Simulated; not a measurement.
# Neighbours in MgS, shell by shell

Niningerite (MgS), cubic, space group Fm3̄m (No. 225); a = 5.230 Å. The picture shows the structure after relaxing cell and atoms with PBE.

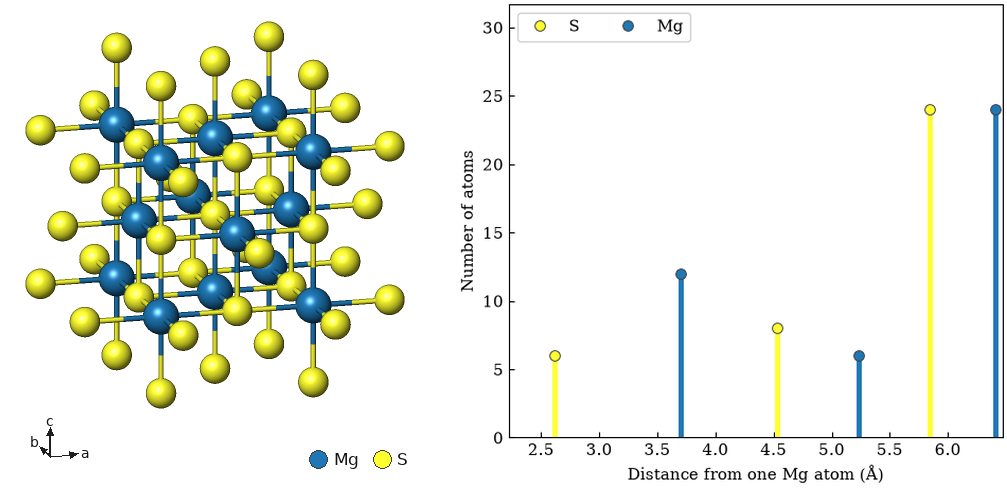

Counting outward from one Mg, the atoms come in shells: 6 S at 2.61 Å, 12 Mg at 3.70 Å, 8 S at 4.53 Å and 6 Mg at 5.23 Å. These are the distances at which a pair distribution function of the crystal peaks. The nearest other Mg atoms lie 3.70 Å away, 1.41 times as far as the first shell.

| distance (Å) | element | atoms |
| --- | --- | --- |
| 2.615 | S | 6 |
| 3.698 | Mg | 12 |
| 4.529 | S | 8 |
| 5.230 | Mg | 6 |
| 5.847 | S | 24 |
| 6.405 | Mg | 24 |

Run time: 1.4 s on 4 threads of Arm Neoverse V1, shared host (cell relaxation, PBE, MgS, 2 atoms, k-mesh 8×8×8, cutoff 420 eV).
